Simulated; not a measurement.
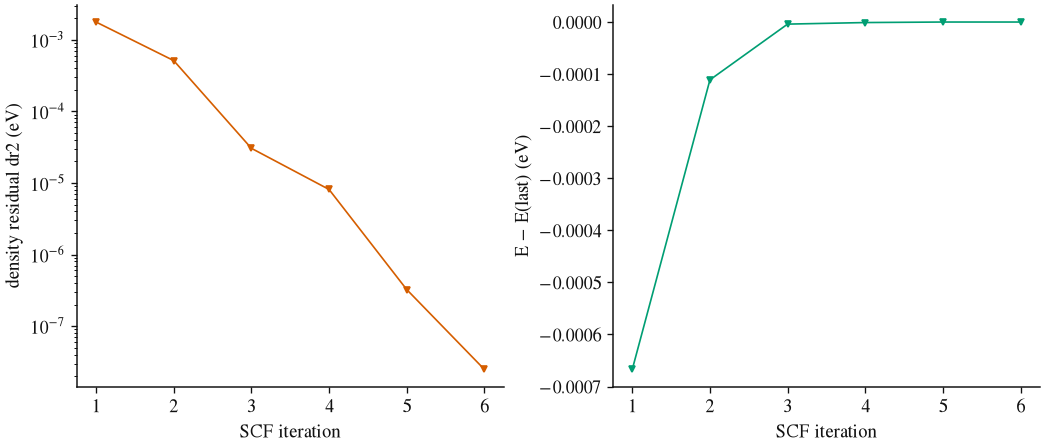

The plot shows the SCF iterations of a calculation: density residual dr2, Harris–Foulkes energy less its last value. The starting density is a sum of atomic densities corrected by a trained network.

KI₂ (3 atoms in the cell), run with an electronic-structure code.

```
crystal:
  lattice:
    - [5.5681119992, 0.0, 0.0]
    - [-2.7840559996, 4.8221264424, 0.0]
    - [0.0, 0.0, 5.3023694751]
  atoms:
    - { symbol: K, position: [0.0, 0.0, 0.0] }
    - { symbol: I, position: [0.3333333333, 0.6666666667, 0.2747595074] }
    - { symbol: I, position: [0.6666666667, 0.3333333333, 0.7252404926] }
basis:
  ecutwfc: 420
kpoints:
  mp_grid: { grid: [12, 11, 11] }
hamiltonian:
  xc: pbe
scf:
  occupations: { method: gaussian, width: 0.1 }
  max_iter: 50
output:
  forces: true
  eigenvalues: true
  stress: true
```

Command:
```bash
dft run input.yaml --threads 1 --pin off --max-ram 2560MiB --backend cpu --events-out ev --progress --plain --runs-dir out
```

Did the calculation converge?

Answer. The run converged; it took 6 iterations. The residual falls at every step.

Is anything amiss with this input?

Answer. The input holds an odd setting (a mesh that breaks the symmetry). The SCF closed; whether the result suffers can't be told from this run alone.

Time and hardware: the run behind this (3 atoms in its input) took 2.1 min (wall time) on one thread of Arm Neoverse V1, with a peak memory of 1.8 GiB. The host was shared with other jobs. The program was a development build.
